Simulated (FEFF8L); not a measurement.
# YCrO₃: extended fine structure at the Y K edge at several temperatures

YCrO₃ in the orthorhombic space group Pnma; a = 5.540 Å, b = 7.550 Å and c = 5.245 Å. The EXAFS of the Y atoms was computed with FEFF from the structure: scattering paths within 4.6 Å, amplitude factor 1. Left: the oscillations, weighted by k². Right: the size of their Fourier transform over k from 3 to 14.5 1/Å. The nearest neighbours are four O at 2.23 to 2.29 Å, two O at 2.48 Å, two O at 2.66 Å and two Cr at 3.05 Å.

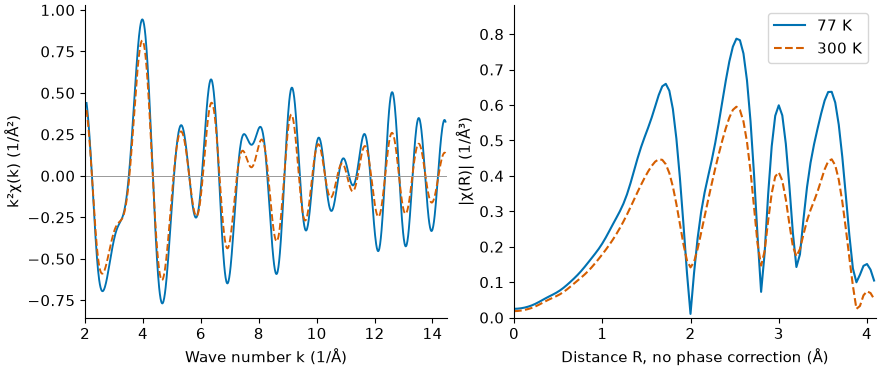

From 77 to 300 K the oscillations between 8 and 12 1/Å shrink to 70 % of their size, and the transform's peak at 2.53 Å, the highest at 77 K, to 75 %. The thermal motion of the atoms smears the distances, which damps the signal more the larger k is. Its size comes from a correlated Debye model with an assumed Debye temperature of 480 K, not from measured or computed vibrations. As all pairs share one Debye temperature, stiff bonds come out too soft and soft ones too stiff. The atoms keep the same mean places at all temperatures: expansion and changes of structure are left out. The cell comes from a calculation, not from diffraction.

What the underlying runs cost (FEFF8L, YCrO3, core hole full), all on 1 thread of Arm Neoverse N1, shared host:

| run | wall time |
| --- | --- |
| EXAFS paths | 2.1 s |
| EXAFS from stored paths | 0.21 s |

Each time is that of one step. Some steps read the files of earlier runs, which need not all be listed here.
